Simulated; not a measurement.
# W2O5: a trial structure relaxed, part 2 of 3

Aim: relax W2O5 from this start, structure listed in a database for this formula (Pmmn, No. 59), and see where it ends.

DFT r2SCAN, scalar-relativistic, plane waves, PAW.

### 3 Rough relaxation on the coarse mesh

Edit input.yaml of step 2 so:

```diff
@@ -6,6 +6,6 @@
   atoms:
-    - { symbol: W, position: [0.5, 0.348882, 0.517361] }
-    - { symbol: W, position: [0.0, 0.151118, 0.482639] }
-    - { symbol: W, position: [0.0, 0.848882, 0.482639] }
-    - { symbol: W, position: [0.5, 0.651118, 0.517361] }
+    - { symbol: W, position: [0.5, 0.348882, 0.517361], spin: 0.39 }
+    - { symbol: W, position: [0.0, 0.151118, 0.482639], spin: 0.39 }
+    - { symbol: W, position: [0.0, 0.848882, 0.482639], spin: 0.39 }
+    - { symbol: W, position: [0.5, 0.651118, 0.517361], spin: 0.39 }
     - { symbol: O, position: [0.0, 0.316943, 0.49373] }
@@ -23,3 +23,3 @@
 kpoints:
-  mp_grid: { grid: [4, 2, 6] }
+  mp_grid: { grid: [4, 2, 4] }
 hamiltonian:
@@ -33 +33,9 @@
   eigenvalues: true
+  populations: true
+magnetization:
+  spin_polarized: true
+relax:
+  adjacent_minimum: "off"
+  f_tol: 0.04
+  max_steps: 70
+  cell: { stress_tol: 0.4 }
```

On the command line:

```console
$ dft run input.yaml --threads 1 --pin off --max-ram 3072MiB --backend cpu --events-out ev --progress --plain --runs-dir out
```

Standard output:

```text
Warning: RAYON_NUM_THREADS=1 ignored (pool sized by the plan → 1); use --threads N
Engine: dft, aarch64-unknown-linux-gnu
Pseudopotentials: kind: paw
Pseudopotential: W, paw, valence charge 14, recommended cutoff 500 eV (meta_gga), W.paw
Pseudopotential: O, paw, valence charge 6, recommended cutoff 500 eV (meta_gga), O.paw
Functional definition: r2SCAN
  parameter k0 = 0.174
  parameter k1 = 0.065
  parameter a1 = 4.9479
  exchange = r2scan_x(k0 = k0, k1 = k1, a1 = a1)
  correlation = r2scan_c
Crystal: 14 atoms, lattice volume = 201.505 Å³
Basis set: ecut = 500 eV, 5111 PW (Γ), exchange–correlation on 120×384×120 points (64 copies of the dense FFT grid, shifted against one another)
Bands: 73, of which v1, the nominal top of the filled ones, is band 58 counted from 1 (57 counted from 0)
Symmetry: 8 space group operations
Space group: Pmmn (ITA 59), of the structure as read, at distance tolerance 5.9e-5 Å
Magnetic group: BNS 59.405 (UNI 503), of the structure as read, at distance tolerance 5.9e-5 Å
k-points: 18 of 32
Non-local potential: W, projectors of the file, l = 0: 3, l = 1: 2, l = 2: 2, l = 3: 1
Non-local potential: O, projectors of the file, l = 0: 2, l = 1: 2, l = 2: 1
PAW form: soft (Blöchl's): semilocal exchange-correlation on the pseudo side does not see the compensation charge
PAW frozen core: W, regenerated for the run's functional (the file was generated under x = pbe(κ = 0.804, μ = 0.2195149727645171), c = pbe(β = 0.06672455060314922))
PAW frozen core: O, regenerated for the run's functional (the file was generated under x = pbe(κ = 0.804, μ = 0.2195149727645171), c = pbe(β = 0.06672455060314922))
PAW one-centre angular grid: W, 590 points (default); XC on 160 Gauss nodes
PAW one-centre angular grid: O, 302 points (default); XC on 160 Gauss nodes
Initial density: superposition of atomic densities (chi_scale 0.1, normalization cell, long waves kept (reshape's long-wave potential 0.02 eV rms))
Starting moments: Σ|m| = 1.56 μB on 4 of 14 sites
Initial wavefunctions: pseudopotential atomic-orbital guess
Functional: x = r2scan, c = r2scan; τ floored in thin density (d = 2e-4 eV/Å³)
SCF iter   1: F=-47257.254972 eV  HF=-47285.232301 eV  |F-HF|=2.80e1  |Δ(HF+E_count)|=         —  Δρ=6.40e-2 (↑6.40e-2 ↓5.99e-2)  dr2=3.54e1  dr2_τ=8.67e-1  dr2_m=1.41e-1  M=0.512 μB ∫|m|=0.643 μB  β_m=0.30  ethr=3.10e-3  ⟨swp⟩=5.2  Hψ=9759  notcnv=0  defer=6
preconditioner: auto → Kerker (q_TF=auto, 2.488 Å⁻¹)  [metal: Δε(μ)=0.034 eV  Ē_g=12.947 eV  σ=0.100 eV  W_gap=0.19  n_scr=58 (ndim 8)  ℏωp=24.0 eV  f_vac=0.122  D(μ)=6.78/eV (n_scr^D=58)]
spin=Collinear: Kerker preconditioning applied to the charge; magnetization (m = ρ↑ − ρ↓) channel mixes plain (no charge-response kernel on spin).
SCF iter   2: F=-47274.173162 eV  HF=-47278.956767 eV  |F-HF|=4.78e0  |Δ(HF+E_count)|=    6.28e0  Δρ=3.14e-2 (↑3.14e-2 ↓2.92e-2)  dr2=8.06e0  dr2_τ=1.69e-1  dr2_m=6.12e-2  M=0.622 μB ∫|m|=0.769 μB  β_m=0.30  ethr=3.10e-3  ⟨swp⟩=3.0  Hψ=5234  notcnv=0  defer=224  κ⁻¹=1.0e0(r=1)
SCF iter   3: F=-47278.187724 eV  HF=-47278.034516 eV  |F-HF|=1.53e-1  |Δ(HF+E_count)|=   9.22e-1  Δρ=1.70e-2 (↑1.66e-2 ↓1.70e-2)  dr2=8.46e-1  dr2_τ=1.15e-1  dr2_m=2.55e-2  M=0.818 μB ∫|m|=0.980 μB  β_m=0.30  ethr=3.10e-3  ⟨swp⟩=2.1  Hψ=4527  notcnv=0  defer=230  κ⁻¹=7.4e-3(r=2)
SCF iter   4: F=-47278.196249 eV  HF=-47278.225699 eV  |F-HF|=2.95e-2  |Δ(HF+E_count)|=   1.91e-1  Δρ=6.78e-3 (↑6.27e-3 ↓6.78e-3)  dr2=2.87e-1  dr2_τ=3.60e-3  dr2_m=1.48e-2  M=0.915 μB ∫|m|=1.077 μB  β_m=1.00  ethr=7.30e-4  ⟨swp⟩=3.0  Hψ=4860  notcnv=0  defer=254  κ⁻¹=1.1e-3(r=3)
SCF iter   5: F=-47278.233587 eV  HF=-47278.294694 eV  |F-HF|=6.11e-2  |Δ(HF+E_count)|=   6.90e-2  Δρ=5.06e-3 (↑5.06e-3 ↓3.09e-3)  dr2=1.39e-1  dr2_τ=4.42e-3  dr2_m=1.32e-2  M=1.233 μB ∫|m|=1.434 μB  β_m=1.00  ethr=2.48e-4  ⟨swp⟩=2.0  Hψ=4274  notcnv=0  defer=254  κ⁻¹=5.6e-4(r=4)
SCF iter   6: F=-47278.344560 eV  HF=-47278.323613 eV  |F-HF|=2.09e-2  |Δ(HF+E_count)|=   2.89e-2  Δρ=5.13e-3 (↑5.13e-3 ↓3.40e-3)  dr2=5.94e-2  dr2_τ=3.59e-3  dr2_m=2.71e-2  M=1.718 μB ∫|m|=1.975 μB  β_m=1.00  ethr=1.20e-4  ⟨swp⟩=1.7  Hψ=3323  notcnv=0  defer=252  κ⁻¹=3.0e-5(r=5)
SCF iter   7: F=-47278.394554 eV  HF=-47278.394247 eV  |F-HF|=3.07e-4  |Δ(HF+E_count)|=   7.06e-2  Δρ=4.19e-3 (↑4.19e-3 ↓3.33e-3)  dr2=5.44e-2  dr2_τ=1.85e-3  dr2_m=1.57e-2  M=2.050 μB ∫|m|=2.406 μB  β_m=1.00  ethr=5.12e-5  ⟨swp⟩=2.0  Hψ=4623  notcnv=0  defer=252  κ⁻¹=1.0e-5(r=6)
SCF iter   8: F=-47278.434236 eV  HF=-47278.422030 eV  |F-HF|=1.22e-2  |Δ(HF+E_count)|=   2.78e-2  Δρ=2.36e-3 (↑1.29e-3 ↓2.36e-3)  dr2=1.40e-2  dr2_τ=1.22e-3  dr2_m=3.44e-3  M=2.167 μB ∫|m|=2.614 μB  β_m=1.00  ethr=4.69e-5  ⟨swp⟩=2.1  Hψ=4725  notcnv=0  defer=244  κ⁻¹=1.0e-5(r=7)
SCF iter   9: F=-47278.442062 eV  HF=-47278.433241 eV  |F-HF|=8.82e-3  |Δ(HF+E_count)|=   1.12e-2  Δρ=1.15e-3 (↑1.15e-3 ↓8.81e-4)  dr2=4.07e-3  dr2_τ=2.96e-4  dr2_m=9.33e-4  M=2.207 μB ∫|m|=2.721 μB  β_m=1.20  ethr=1.20e-5  ⟨swp⟩=2.1  Hψ=4446  notcnv=0  defer=256
Mixer restart at iter 9: flushing history
spin-set hold released at iteration 9 (site moments contracting): the magnetisation degrees of freedom join the quasi-Newton model from the next iteration; the mixer history was flushed
SCF iter  10: F=-47278.444453 eV  HF=-47278.438076 eV  |F-HF|=6.38e-3  |Δ(HF+E_count)|=   4.84e-3  Δρ=6.13e-4 (↑6.13e-4 ↓5.38e-4)  dr2=2.16e-3  dr2_τ=5.05e-5  dr2_m=1.92e-4  M=2.236 μB ∫|m|=2.795 μB  β_m=1.20  ethr=3.51e-6  ⟨swp⟩=2.3  Hψ=4307  notcnv=0  defer=256  κ⁻¹=1.0e0(r=1)
SCF iter  11: F=-47278.445249 eV  HF=-47278.442518 eV  |F-HF|=2.73e-3  |Δ(HF+E_count)|=   4.44e-3  Δρ=3.84e-4 (↑3.84e-4 ↓3.51e-4)  dr2=1.51e-3  dr2_τ=9.27e-6  dr2_m=2.52e-5  M=2.256 μB ∫|m|=2.851 μB  β_m=1.20  ethr=1.86e-6  ⟨swp⟩=2.2  Hψ=3704  notcnv=0  defer=256  κ⁻¹=6.9e-2(r=2)
SCF iter  12: F=-47278.445820 eV  HF=-47278.445841 eV  |F-HF|=2.14e-5  |Δ(HF+E_count)|=   3.32e-3  Δρ=1.75e-4 (↑1.75e-4 ↓1.69e-4)  dr2=7.24e-4  dr2_τ=1.96e-6  dr2_m=3.49e-7  M=2.273 μB ∫|m|=2.907 μB  β_m=1.20  ethr=1.31e-6  ⟨swp⟩=2.2  Hψ=4082  notcnv=0  defer=256  κ⁻¹=2.9e-2(r=3)
SCF iter  13: F=-47278.445987 eV  HF=-47278.445180 eV  |F-HF|=8.07e-4  |Δ(HF+E_count)|=   6.61e-4  Δρ=1.44e-4 (↑1.44e-4 ↓1.22e-4)  dr2=2.09e-4  dr2_τ=1.65e-6  dr2_m=3.56e-6  M=2.285 μB ∫|m|=2.952 μB  β_m=1.20  ethr=6.24e-7  ⟨swp⟩=2.0  Hψ=4577  notcnv=0  defer=256  κ⁻¹=2.0e-3(r=4)
SCF iter  14: F=-47278.446087 eV  HF=-47278.445889 eV  |F-HF|=1.98e-4  |Δ(HF+E_count)|=   7.09e-4  Δρ=1.09e-4 (↑9.02e-5 ↓1.09e-4)  dr2=7.58e-5  dr2_τ=7.32e-7  dr2_m=2.89e-6  M=2.279 μB ∫|m|=2.938 μB  β_m=1.20  ethr=1.80e-7  ⟨swp⟩=2.0  Hψ=4338  notcnv=0  defer=256  κ⁻¹=1.1e-3(r=5)
SCF iter  15: F=-47278.446165 eV  HF=-47278.446002 eV  |F-HF|=1.63e-4  |Δ(HF+E_count)|=   1.13e-4  Δρ=5.33e-5 (↑4.49e-5 ↓5.33e-5)  dr2=1.72e-5  dr2_τ=3.33e-7  dr2_m=7.89e-7  M=2.271 μB ∫|m|=2.913 μB  β_m=1.20  ethr=6.54e-8  ⟨swp⟩=2.1  Hψ=4508  notcnv=0  defer=256  κ⁻¹=1.1e-3(r=6)
SCF iter  16: F=-47278.446167 eV  HF=-47278.446043 eV  |F-HF|=1.24e-4  |Δ(HF+E_count)|=   4.07e-5  Δρ=3.73e-5 (↑3.72e-5 ↓3.73e-5)  dr2=8.58e-6  dr2_τ=2.02e-7  dr2_m=3.32e-7  M=2.271 μB ∫|m|=2.911 μB  β_m=1.20  ethr=1.49e-8  ⟨swp⟩=2.0  Hψ=4064  notcnv=0  defer=256  κ⁻¹=5.5e-4(r=7)
SCF iter  17: F=-47278.446174 eV  HF=-47278.446165 eV  |F-HF|=9.27e-6  |Δ(HF+E_count)|=   1.22e-4  Δρ=1.94e-5 (↑1.85e-5 ↓1.94e-5)  dr2=2.52e-6  dr2_τ=4.42e-8  dr2_m=1.21e-7  M=2.274 μB ∫|m|=2.917 μB  β_m=1.20  ethr=7.40e-9  ⟨swp⟩=2.0  Hψ=4454  notcnv=0  defer=256  κ⁻¹=1.9e-4(r=8)
SCF iter  18: F=-47278.446175 eV  HF=-47278.446171 eV  |F-HF|=3.85e-6  |Δ(HF+E_count)|=   6.13e-6  Δρ=1.18e-5 (↑1.04e-5 ↓1.18e-5)  dr2=1.16e-6  dr2_τ=9.40e-9  dr2_m=1.03e-8  M=2.275 μB ∫|m|=2.919 μB  β_m=1.20  ethr=2.17e-9  ⟨swp⟩=2.0  Hψ=4440  notcnv=0  defer=256  κ⁻¹=2.1e-4(r=8)
SCF iter  19: F=-47278.446175 eV  HF=-47278.446173 eV  |F-HF|=1.79e-6  |Δ(HF+E_count)|=   2.31e-6  Δρ=6.45e-6 (↑6.45e-6 ↓6.04e-6)  dr2=4.56e-7  dr2_τ=2.79e-9  dr2_m=3.67e-9  M=2.274 μB ∫|m|=2.919 μB  β_m=1.20  ethr=9.96e-10  ⟨swp⟩=2.1  Hψ=3631  notcnv=0  defer=256  κ⁻¹=1.1e-4(r=8)
iter 20 did not close the SCF: its close was put off for a magnetic moment that had not settled (scf_convergence_deferred on its scf_iter line)
SCF iter  20: F=-47278.446175 eV  HF=-47278.446175 eV  |F-HF|=2.76e-7  |Δ(HF+E_count)|=   1.64e-6  Δρ=3.74e-6 (↑3.74e-6 ↓3.66e-6)  dr2=9.78e-8  dr2_τ=1.83e-9  dr2_m=1.74e-9  M=2.274 μB ∫|m|=2.920 μB  β_m=1.20  ethr=8.62e-11  ⟨swp⟩=10.8  Hψ=12938  notcnv=0  κ⁻¹=4.2e-5(r=8)
SCF iter  21: F=-47278.446175 eV  HF=-47278.446175 eV  |F-HF|=1.62e-7  |Δ(HF+E_count)|=   1.26e-7  Δρ=2.84e-6 (↑2.84e-6 ↓2.84e-6)  dr2=4.38e-8  dr2_τ=7.54e-10  dr2_m=2.32e-10  M=2.274 μB ∫|m|=2.920 μB  ethr=8.43e-11  ⟨swp⟩=3.3  Hψ=8684  notcnv=0
SCF 1 converged in 21 iterations: F = -47278.446175 eV  dr2 = 4.38e-8
relax step   1: F+E_penalty+E_count = -47278.44617500 eV  Δ(F+E_penalty+E_count) = +0.000e0 eV  max|allowed force component| = 1.282e0 eV/Å  Δτ_max = 0.0000 Å  P = -17.974 GPa  Ω = 201.505 Å³  (21 SCF iters, dr2 threshold 1.00e-7 eV, accepted)
[... from here on, the SCF cycles and remarks between the steps are left out ...]
relax step   2: F+E_penalty+E_count = -47279.56022925 eV  Δ(F+E_penalty+E_count) = -1.114e0 eV  max|allowed force component| = 4.124e-1 eV/Å  Δτ_max = 0.0477 Å  P = +3.713 GPa  Ω = 182.555 Å³  energy of the carried Pulay correction = +1.056e-2 eV  (9 SCF iters, dr2 threshold 1.40e-6 eV, accepted)
relax step   3: F+E_penalty+E_count = -47279.60970503 eV  Δ(F+E_penalty+E_count) = -4.948e-2 eV  max|allowed force component| = 3.018e-1 eV/Å  Δτ_max = 0.0084 Å  P = -0.265 GPa  Ω = 185.174 Å³  energy of the carried Pulay correction = +9.039e-3 eV  (7 SCF iters, dr2 threshold 1.40e-6 eV, accepted)
relax step   4: F+E_penalty+E_count = -47279.62155882 eV  Δ(F+E_penalty+E_count) = -1.185e-2 eV  max|allowed force component| = 2.252e-1 eV/Å  Δτ_max = 0.0323 Å  P = +0.030 GPa  Ω = 184.709 Å³  energy of the carried Pulay correction = +9.307e-3 eV  (7 SCF iters, dr2 threshold 1.40e-6 eV, accepted)
relax step   5: F+E_penalty+E_count = -47279.62610357 eV  Δ(F+E_penalty+E_count) = -4.545e-3 eV  max|allowed force component| = 1.942e-1 eV/Å  Δτ_max = 0.0164 Å  P = +0.068 GPa  Ω = 184.574 Å³  energy of the carried Pulay correction = +9.385e-3 eV  (6 SCF iters, dr2 threshold 1.40e-6 eV, accepted)
relax step   6: F+E_penalty+E_count = -47279.62910998 eV  Δ(F+E_penalty+E_count) = -3.006e-3 eV  max|allowed force component| = 2.066e-2 eV/Å  Δτ_max = 0.0076 Å  P = +0.014 GPa  Ω = 184.764 Å³  energy of the carried Pulay correction = +9.276e-3 eV  (6 SCF iters, dr2 threshold 1.40e-6 eV, accepted)
relax step   7: F+E_penalty+E_count = -47279.61796431 eV  Δ(F+E_penalty+E_count) = +1.115e-2 eV  max|allowed force component| = 2.091e-2 eV/Å  Δτ_max = 0.0000 Å  P = +0.051 GPa  Ω = 184.764 Å³  stress off target by 1.29e-1 GPa  SCF on the basis re-selected at this cell (its energy is not comparable with the rows above)  (6 SCF iters)
basis re-selected at this cell: Δ(F+E_penalty+E_count) = +1.115e-2 eV, ΔP = +0.037 GPa vs the last step (what re-selecting the basis moved, of the pressure what is left beyond the Pulay correction that the steps carried, after the strain that the cell walked since its last selection, with what the two solves' SCF thresholds leave and, on support functions, any second-order correction that the steps lacked; it is no measure of the basis error at this ecutwfc). This SCF's stress stands 1.29e-1 GPa from its target on what of the cell is left free (relax.cell.stress_tol is 4.00e-1 GPa) and its largest allowed force component is 2.09e-2 eV/Å (relax.f_tol is 4.00e-2 eV/Å): within both
SCF converged after 6 iterations
Stability not checked: this state was not tested for a lower state beside it, because the mixer in use, unlike msr1, does not test its closes by its own steps (another_mixer; see scf.mixing.algorithm and scf.lower_state_search)
Magnetization: 2.2692 μB (59.1346 up, 56.8654 down)
Absolute magnetization: 2.7755 μB (∫|ρ↑−ρ↓|, with the PAW one-centre terms)
Spin contamination: 0.0206 ħ² per cell (⟨S²⟩ above its minimum at these occupations)
Per-site moments (μB) at R_I (Å): [(0.2514722940469415, 0.7675245020829609), (0.2514722940469415, 0.7675245020829609), (0.25147229404694094, 0.7675245020829602), (0.25147229404694155, 0.7675245020829609), (0.049188777214420346, 0.8218295872507874), (0.04918877721442026, 0.8218295872507875), (0.04918877721442049, 0.8218295872507878), (0.04918877721442039, 0.8218295872507877), (-0.026718326473136517, 0.7787031165262125), (-0.026718326473136485, 0.7787031165262125), (-0.026718326473136524, 0.7787031165262125), (-0.054599799509244394, 0.7675245020829602), (-0.054599799509244346, 0.7675245020829609), (-0.026718326473136465, 0.7787031165262125)]
Free energy (F): -47279.617964 eV
Harris-Foulkes:  -47279.617964 eV  (|F-HF|=1.67e-9)
Internal energy: -47279.606788 eV  (E = F + TS)
E sigma→0 (E₀):  -47279.612376 eV
Entropy (-TS):   -0.011176 eV (-0.798 meV/atom)
Fermi energy:    10.225463 eV
--- Per-component energies (eV) ---
  E_band       = -1263.409861
  E_kinetic    = 3556.889838
  E_local      = -9684.107482  (includes V_loc(G=0)·N_el)
  E_nonlocal   = 472.616952
  E_hartree    = 3626.319081
  E_xc         = -1721.056931
  E_vxc        = -2082.480702  (∫ρ·V_xc dr)
  E_paw        = -35971.213577  (= ΣΔE_a)
  E_vpaw       = -899.831535  (= ΣTr[D̂ρ^β])
  E_aug_tail   = 0.010384  (compensation charges beyond the density's cutoff)
  E_vtau       = 120.854544  (kinetic-family band-sum trace: ∫τ·v_τ [+ j·A + Jᵃ·Aᵃ] dr)
  E_ewald      = -7556.393849
  E_core_change = -2.671204  (= ΣΔE_core)
  E_smearing   = -0.011176  (= −TS)
  E_closure    = -0.000000  (closes the sum)
  Σ components = -47279.617964   (vs F -47279.617964, Δ=0.00e0)
--- Forces (eV/Å), atoms counted from 1 ---
  atom   1  W      0.00000000    -0.02090813    -0.02033835
  atom   2  W     -0.00000000     0.02090813     0.02033835
  atom   3  W     -0.00000000    -0.02090813     0.02033835
  atom   4  W      0.00000000     0.02090813    -0.02033835
  atom   5  O     -0.00000000    -0.01910636     0.00128007
  atom   6  O      0.00000000     0.01910636    -0.00128007
  atom   7  O      0.00000000    -0.01910636    -0.00128007
  atom   8  O     -0.00000000     0.01910636     0.00128007
  atom   9  O     -0.00000000    -0.00431968     0.01509481
  atom  10  O      0.00000000     0.00431968    -0.01509481
  atom  11  O      0.00000000    -0.00431968    -0.01509481
  atom  12  O      0.00000000     0.00000000    -0.00340899
  atom  13  O     -0.00000000    -0.00000000     0.00340899
  atom  14  O     -0.00000000     0.00431968     0.01509481
  max |Σ_I F_I| component: 8.67e-18 eV/Å
--- Stress (GPa, compression-positive) ---
       -0.045618       0.000000       0.000000
        0.000000       0.128521      -0.000000
        0.000000       0.000000       0.071501
  P = ⅓ Tr σ = 0.0515 GPa (0.515 kbar)
--- Band table (eV; the first three rows and the last of 36) ---
  k-point 0 ↑: bands = ["-68.3111", "-68.3108", "-68.3027", "-68.3024", "-32.1883", "-32.1244", "-32.0441", "-32.0263", "-32.0231", "-31.9781", "-31.9581", "-31.9550", "-31.8851", "-31.8821", "-31.8684", "-31.8654", "-12.4190", "-12.1926", "-11.5800", "-11.5689", "-11.5210", "-11.3465", "-11.3173", "-11.2754", "-11.0263", "-11.0113", "0.7878", "1.4268", "1.7482", "1.9737", "2.1749", "3.4240", "3.6973", "3.7938", "3.8953", "4.0265", "4.2278", "4.2591", "4.2973", "4.5832", "4.7433", "4.8528", "5.1912", "5.3716", "5.3849", "5.7247", "5.7317", "5.7832", "5.9627", "5.9703", "6.0131", "6.0380", "6.0814", "6.1381", "6.3106", "6.3691", "8.5325", "8.5664", "9.0132", "9.0525", "9.3218", "9.3321", "9.8512", "10.0623", "11.1302", "11.3023", "11.7793", "11.9369", "12.8729", "12.9976", "13.5006", "13.7700", "14.1763"]
[... 3 lines left out ...]
--- Relaxed structure (6 steps of the walk, 6 accepted, 1 SCFs on fresh bases) ---
  F+E_penalty+E_count = -47279.61796431 eV   max|allowed force component| = 2.091e-2 eV/Å   (the final SCF, on the basis selected at the relaxed cell)
  cell:  # Å, volume = 184.7636 Å³
    - [3.893018184283549, 0.0, 0.0]
    - [0.0, 12.561894643067312, 0.0]
    - [0.0, 0.0, 3.778112646505896]
  atoms:
    - { symbol: W, position: [0.49999999999999994, 0.3518802317210264, 0.5005917916082451] }
    - { symbol: W, position: [5.696437102950357e-87, 0.14811976827897363, 0.4994082083917549] }
    - { symbol: W, position: [5.696437102950357e-87, 0.8518802317210266, 0.4994082083917549] }
    - { symbol: W, position: [0.49999999999999994, 0.6481197682789736, 0.5005917916082451] }
    - { symbol: O, position: [-1.0253586785310644e-86, 0.31806763124172466, 0.4999887054567396] }
    - { symbol: O, position: [0.49999999999999994, 0.18193236875827545, 0.5000112945432604] }
    - { symbol: O, position: [0.49999999999999994, 0.8180676312417245, 0.5000112945432604] }
    - { symbol: O, position: [-1.0253586785310644e-86, 0.6819323687582756, 0.4999887054567396] }
    - { symbol: O, position: [0.49999999999999994, 0.6505366475864384, 0.0001854114703192035] }
    - { symbol: O, position: [5.696437102950357e-87, 0.8494633524135619, 0.9998145885296807] }
    - { symbol: O, position: [5.696437102950357e-87, 0.1505366475864381, 0.9998145885296807] }
    - { symbol: O, position: [-2.278574841180144e-87, -3.3585765775237877e-20, 0.49978199506042076] }
    - { symbol: O, position: [0.49999999999999994, 0.5, 0.5002180049395794] }
    - { symbol: O, position: [0.49999999999999994, 0.3494633524135621, 0.00018541147031920265] }
--- Löwdin populations: 14 sites ---
  site symbol       q [e]    m [muB]
     0      W     12.2745     0.5741
     1      W     12.2745     0.5741
     2      W     12.2745     0.5741
     3      W     12.2745     0.5741
     4      O      6.7139     0.0536
     5      O      6.7139     0.0536
     6      O      6.7139     0.0536
     7      O      6.7139     0.0536
     8      O      6.6141    -0.0339
     9      O      6.6141    -0.0339
    10      O      6.6141    -0.0339
    11      O      6.5370    -0.0742
    12      O      6.5370    -0.0742
    13      O      6.6141    -0.0339
  spilling = 0.004448 (of n_electrons = 116.000000)
```

Run time: 9 min. Hardware: 1 thread of Arm Neoverse V2, shared host; peak memory 1.1 GiB.

Step by step:

| step | E - E(step 1) (eV/cell) | largest force component (eV/Å) | pressure (GPa) | volume (Å³) |
| --- | --- | --- | --- | --- |
| 1 | 0.0000 | 1.2823 | -17.97 | 201.50 |
| 2 | -1.1141 | 0.4124 | 3.71 | 182.55 |
| 3 | -1.1635 | 0.3018 | -0.26 | 185.17 |
| 4 | -1.1754 | 0.2252 | 0.03 | 184.71 |
| 5 | -1.1799 | 0.1942 | 0.07 | 184.57 |
| 6 | -1.1829 | 0.0207 | 0.01 | 184.76 |
| 7 | -1.1718 | 0.0209 | 0.05 | 184.76 |

Step 1 is the start. Step 7 repeats the geometry before it on a plane-wave basis chosen anew for that cell, so its energy need not be comparable with the rows above.

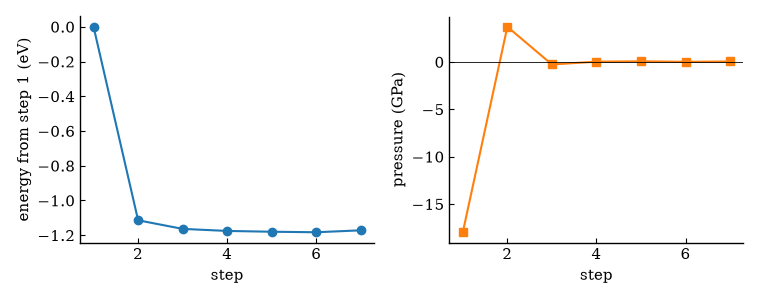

Energy and pressure along the relaxation.

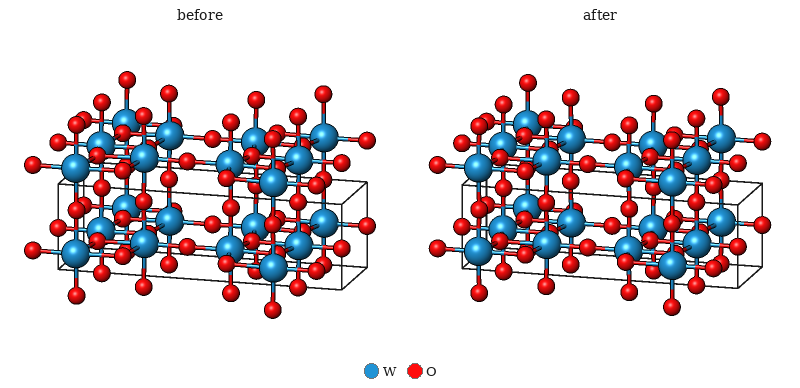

The structure before (left) and after (right) the relaxation, drawn at the same scale.

|  | before | after | change |
| --- | --- | --- | --- |
| a (Å) | 4.034 | 3.893 | -3.5 % |
| b (Å) | 12.913 | 12.562 | -2.7 % |
| c (Å) | 3.868 | 3.778 | -2.3 % |
| volume (Å³/atom) | 14.39 | 13.20 | -8.3 % |
| shortest distance (Å) | 1.902 | 1.861 | -2.2 % |
| space group (0.01 Å) | Pmmn | Cmmm | changed |

The run keeps the 8 symmetry operations of the start, so it could not have lowered the symmetry.

Per atom:

```
atom  moment in the atom's sphere (μB)  Löwdin electrons
  W1                              0.25             12.27
  W2                              0.25             12.27
  W3                              0.25             12.27
  W4                              0.25             12.27
  O5                              0.05              6.71
  O6                              0.05              6.71
  O7                              0.05              6.71
  O8                              0.05              6.71
  O9                             -0.03              6.61
 O10                             -0.03              6.61
 O11                             -0.03              6.61
 O12                             -0.05              6.54
 O13                             -0.05              6.54
 O14                             -0.03              6.61
```

The Löwdin counts miss 0.52 of the 116 electrons, which the atomic orbitals do not span, so they are no charges.

(Continued in part 3 of 3.)
